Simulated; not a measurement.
# How many bands does the GW gap of In2O3 (R-3c) need?, part 2 of 2

Aim: see how the G0W0 gap of In2O3 (R-3c) on LDA moves with empty bands and screening cutoff, and what each rung costs.

G0W0 on LDA, plane waves, PAW. Known limits of the many-body steps: not at the basis limit; no spin-orbit coupling; coarse k mesh.

So far. Step 4 (691 empty bands, screening to 180 eV): Against the run with 4×4×4 mesh, 321 empty bands, screening to 108 eV, the gap moves by +0.10 eV.

**5. Changing the k mesh: 2×2×2 mesh, 321 empty bands, screening to 108 eV**

A second mesh at equal bands and cutoff isolates the sampling error. Bands and cutoff differ from the step before, so it is read against an earlier run that matches them.

Contents of input.yaml:

```yaml
crystal:
  lattice:
    - [2.7435, 1.5839604635, 4.8366666667]
    - [-2.7435, 1.5839604635, 4.8366666667]
    - [0.0, -3.167920927, 4.8366666667]
  atoms:
    - { symbol: In, position: [0.35731, 0.35731, 0.35731] }
    - { symbol: In, position: [0.14269, 0.14269, 0.14269] }
    - { symbol: In, position: [0.64269, 0.64269, 0.64269] }
    - { symbol: In, position: [0.85731, 0.85731, 0.85731] }
    - { symbol: O, position: [0.548, 0.952, 0.25] }
    - { symbol: O, position: [0.25, 0.548, 0.952] }
    - { symbol: O, position: [0.952, 0.25, 0.548] }
    - { symbol: O, position: [0.452, 0.048, 0.75] }
    - { symbol: O, position: [0.75, 0.452, 0.048] }
    - { symbol: O, position: [0.048, 0.75, 0.452] }
kpoints:
  mp_grid: { grid: [2, 2, 2] }
hamiltonian:
  xc: lda
scf:
  occupations: { method: fixed }
gw:
  n_empty_bands: 321
  ecut_chi: 108
  qp_bands: [v3, c3]
  qp_kpoints: band_edges
  screening: { model: contour_deformation }
```

Command:

```console
dft run input.yaml --threads 3 --pin off --max-ram 64512MiB --backend cuda --events-out ev --progress --plain --runs-dir out --devices 1 --max-vram 24GiB  # rebuilt from the run's record
```

Numbers of over 12 decimals in the logs are rounded to 6 here.

The program printed:

```text
GPUs: using 1 of 1 available (devices: 1).
[...]
concurrent solve slots: 2 of 3 are kept, ahead of what memory takes: no pass of the eigensolver takes more rounds on 2
[...]
GPU FFT provider: cuFFT
GPU libraries: cuBLAS 13.8.2, cuFFT 12.4.0, cuSOLVER 12.3.4
Crystal: 10 atoms, lattice volume = 126.109 Å³
Basis set: ecut = 420 eV, 2453 PW (Γ)
[...]
3    43      8.4134   -27.0081     4.8667   -21.9014  0.7056     8.1710     8.1733  root
     3    44      8.4134   -27.0081     4.8667   -21.9014  0.7056     8.1710     8.1733  root
     3    45     12.9077   -13.2709    -3.9878   -18.1734  0.7482    13.8664    13.8225  root
     3    46     12.9077   -13.2709    -3.9878   -18.1734  0.7482    13.8664    13.8225  root
     3    47     15.6064   -13.3434    -5.2291   -19.8664  0.7368    17.0110    16.9003  root ?
[key lines of the parts left out:]
SCF converged after 7 iterations
Free energy (F): -25161.207241 eV
Fermi energy:    8.568993 eV
```

Elapsed: 5.6 s, on 1 × NVIDIA H100 80GB HBM3 (shared by 3 runs) with 3 threads of AMD EPYC 7R13 (Zen 3), shared host; peak memory 1.2 GiB.

This step gave:

* bands summed: 365
* RPA ε∞ on this mesh (eigenvalues): 9.040, 9.040, 9.707
* plane waves in the screening matrix: 327
* G0W0 gap on the mesh: 2.129 eV
* k of the valence top: 0, 0, 0
* k of the conduction bottom: 0, 0, 0
* starting gap on the mesh: 1.203 eV
* least direct G0W0 gap on the computed points: 2.129 eV

Against the run with 4×4×4 mesh, 321 empty bands, screening to 108 eV, the gap moves by −0.23 eV. A band edge is found at another k point on this mesh.

**6. Changing the frequency model: 4×4×4 mesh, 691 empty bands, screening to 180 eV, plasmon pole**

A plasmon pole stands in for the full frequency dependence of the screening; this run shows what that costs in accuracy. Bands and cutoff differ from the step before, so it is read against an earlier run that matches them.

Changes to input.yaml since step 5:

```diff
@@ -17,3 +17,3 @@
 kpoints:
-  mp_grid: { grid: [2, 2, 2] }
+  mp_grid: { grid: [4, 4, 4] }
 hamiltonian:
@@ -23,6 +23,6 @@
 gw:
-  n_empty_bands: 321
-  ecut_chi: 108
+  n_empty_bands: 691
+  ecut_chi: 180.0
   qp_bands: [v3, c3]
   qp_kpoints: band_edges
-  screening: { model: contour_deformation }
+  screening: { model: godby_needs }
```

The program printed:

```text
GPUs: using 1 of 1 available (devices: 1).
[...]
GPU FFT provider: cuFFT
GPU libraries: cuBLAS 13.8.2, cuFFT 12.4.0, cuSOLVER 12.3.4
Crystal: 10 atoms, lattice volume = 126.109 Å³
Basis set: ecut = 420 eV, 2453 PW (Γ)
Bands: 54, of which v1, the nominal top of the filled ones, is band 44 counted from 1 (43 counted from 0)
Symmetry: 12 space group operations
[...]
k-points: 13 of 64
[...]
1    43      8.4155   -26.6406     4.5607   -21.5208  0.7780     7.8545     7.8564  root
[...]
12    44      8.3946   -26.8800     4.4230   -21.9071  0.7792     7.8427     7.8447  root
    12    45     12.8990   -13.4434    -3.6904   -18.1731  0.8188    13.9413    13.9384  root
    12    46     12.8990   -13.4434    -3.6904   -18.1731  0.8188    13.9413    13.9384  root
    12    47     15.5984   -13.3819    -4.9847   -19.8692  0.8136    17.1130    17.1010  root
[key lines of the parts left out:]
SCF converged after 7 iterations
Free energy (F): -25161.335771 eV
Fermi energy:    8.582943 eV
```

Elapsed: 91 s, on 1 × NVIDIA H100 80GB HBM3 (shared by 3 runs) with 3 threads; peak memory 5.6 GiB; 3.2 min of CPU time.

This step gave:

```yaml
bands_summed: 735
plasmon_pole_fit_frequency: 31.02 eV
rpa_eps_infinity_on_this_mesh_eigenvalues: 5.183, 5.319, 5.319
plane_waves_in_the_screening_matrix: 683
g0w0_gap_on_the_mesh: 2.480 eV
k_of_the_valence_top: 0, 0, 0.25
k_of_the_conduction_bottom: 0, 0, 0
starting_gap_on_the_mesh: 1.184 eV
least_direct_g0w0_gap_on_the_computed_points: 2.506 eV
```

Against the run with 4×4×4 mesh, 691 empty bands, screening to 180 eV, the gap moves by +0.02 eV.

**7. Changing the files and raising the bands: 4×4×4 mesh, 1025 empty bands, screening to 234 eV, hard PAW files**

Other atomic data (hard PAW) test the pseudisation: the cutoff goes from 420 to 930 eV and the valence electrons from 88 to 120, which opens shells that were frozen. Bands and screening cutoff change too, so the step is no clean test of the files.

Changes to input.yaml since step 6:

```diff
@@ -20,2 +20,3 @@
   xc: lda
+  pseudopotentials: { kind: paw, source: dft }
 scf:
@@ -23,6 +24,6 @@
 gw:
-  n_empty_bands: 691
-  ecut_chi: 180.0
+  n_empty_bands: 1025
+  ecut_chi: 234.0
   qp_bands: [v3, c3]
   qp_kpoints: band_edges
-  screening: { model: godby_needs }
+  screening: { model: contour_deformation }
```

The program printed:

```text
GPUs: using 1 of 1 available (devices: 1).
[...]
GPU FFT provider: cuFFT
GPU libraries: cuBLAS 13.8.2, cuFFT 12.4.0, cuSOLVER 12.3.4
Crystal: 10 atoms, lattice volume = 126.109 Å³
Basis set: ecut = 930 eV, 8119 PW (Γ)
Bands: 72, of which v1, the nominal top of the filled ones, is band 60 counted from 1 (59 counted from 0)
Symmetry: 12 space group operations
[...]
k-points: 13 of 64
[...]
1    59     10.0334   -26.6383     4.3642   -21.5231  0.7296     9.2670     9.2824  root
[...]
12    60     10.0122   -26.8784     4.2271   -21.9106  0.7326     9.2570     9.2715  root
    12    61     14.5210   -13.4475    -3.9307   -18.1808  0.7840    15.3390    15.3236  root
    12    62     14.5210   -13.4475    -3.9307   -18.1808  0.7840    15.3390    15.3236  root
    12    63     17.2165   -13.3794    -5.3446   -19.8697  0.7657    18.4172    18.3621  root
[key lines of the parts left out:]
SCF converged after 9 iterations
Free energy (F): -38638.530325 eV
Fermi energy:    10.201296 eV
```

Run time: 2.2 min. Hardware: 1 × NVIDIA H100 80GB HBM3 (shared by 3 runs) with 3 threads; peak memory 6.6 GiB; 4.1 min of CPU time.

This step gave:

| Quantity | Value |
| --- | --- |
| bands summed | 1085 |
| RPA ε∞ on this mesh (eigenvalues) | 5.165, 5.306, 5.306 |
| plane waves in the screening matrix | 1015 |
| G0W0 gap on the mesh | 2.552 eV |
| k of the valence top | 0, 0, 0.25 |
| k of the conduction bottom | 0, 0, 0 |
| starting gap on the mesh | 1.188 eV |
| least direct G0W0 gap on the computed points | 2.570 eV |

Against the run with 4×4×4 mesh, 691 empty bands, screening to 180 eV, the gap moves by +0.10 eV.

**8. Convergence and cost**

Times are wall times on 1 × NVIDIA H100 80GB HBM3 (shared by 3 runs) with 3 threads of AMD EPYC 7R13 (Zen 3), shared host. The host was busy with other work, so they are no guide to cost.

```tsv
mesh	files	frequency	bands summed	cutoff (eV)	start (eV)	G0W0 (eV)	time	host memory (GiB)
4×4×4	default PAW	contour deformation	157	54	1.184	2.279	25 s	1.2
4×4×4	default PAW	contour deformation	365	108	1.184	2.356	22 s	1.6
4×4×4	default PAW	contour deformation	735	180	1.184	2.456	37 s	2.9
2×2×2	default PAW	contour deformation	365	108	1.203	2.129	5.6 s	1.2
4×4×4	default PAW	plasmon pole	735	180	1.184	2.480	91 s	5.6
4×4×4	hard PAW	contour deformation	1085	234	1.188	2.552	2.2 min	6.6
```

The parts of the quasiparticle energy at the two band edges (eV; QP = start + Σx + Σc − Vxc):

```tsv
run	edge	start	Σx	Σc	Vxc	Z	QP
157 bands	valence top	8.54	-27.54	4.75	-22.73	0.75	8.49
157 bands	conduction bottom	9.77	-12.67	-3.09	-16.76	0.82	10.77
365 bands	valence top	8.58	-26.85	4.74	-21.76	0.74	8.23
365 bands	conduction bottom	9.77	-12.67	-3.27	-16.76	0.81	10.59
735 bands	valence top	8.58	-26.85	4.48	-21.76	0.73	7.98
735 bands	conduction bottom	9.77	-12.67	-3.43	-16.76	0.81	10.43
```

 Where G0W0 reorders the edges (157 bands), the two states listed lie further apart at the start than the starting gap.

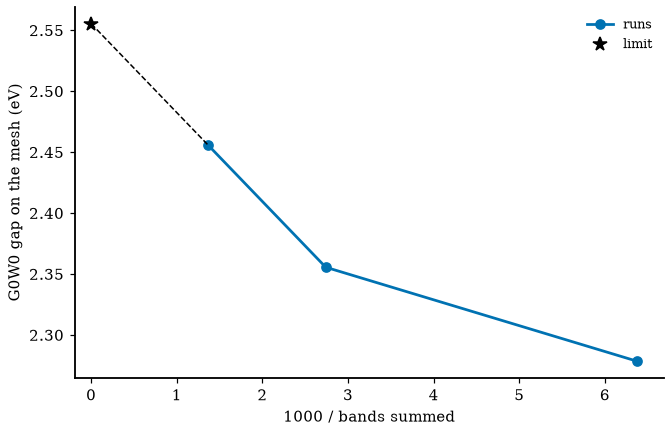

The gap against one over the number of bands; the dashed line carries the two highest rungs to the limit.

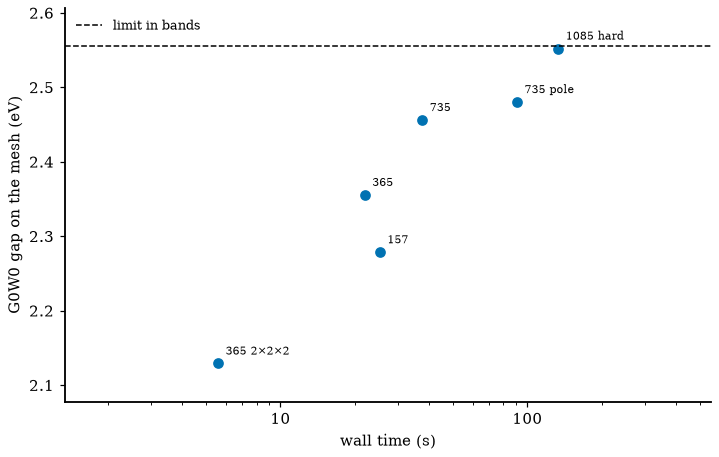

Result against wall time.

**9. What came out**

```yaml
157_bands_54_ev: 2.279 eV
365_bands_108_ev: 2.356 eV
735_bands_180_ev: 2.456 eV
estimated_limit_in_bands_and_cutoff: 2.56 eV
mesh_and_start: 4×4×4, LDA
```

In words: A line in one over the bands through the two highest rungs gives 2.56 eV, +0.10 eV from the top rung; the pair below can't check it, so it is rough. The rungs stand 0.28 eV (157 bands), 0.20 eV (365 bands) and 0.10 eV (735 bands) from it. From 157 to 735 bands the gap moves by +0.18 eV. On the 2×2×2 mesh in place of 4×4×4 the gap differs by −0.23 eV, of which +0.02 eV is already in the start. The plasmon-pole model gives +0.02 eV against contour deformation, 2 % of the correction, and saved no time in this program. With hard PAW files and 1085 bands the gap is 2.55 eV; the line for the default PAW files gives 2.49 eV at that count, a difference of +0.06 eV that holds the line's own error too. The many-body steps are scalar-relativistic: spin-orbit coupling is not in them.

[Paths, hosts, dates, memory and timing lines, banners, echoed tables and standing remarks are left out of the program output.]

[Logs are printed without paths, hosts, clocks, repeated set-up lines and the standing remarks that a program may print on its own settings, such as how far it seeks lower states.]

[Runs of the session that timed out or met a known fault of the program may be left out.]

[Cells called generated may have been cut or substituted from an entry of the Crystallography Open Database or the Materials Project.]

[Hosts, paths, dates, database ids (printed as entryN), source tags and the programs' standing remarks are cut or masked in the printed files.]
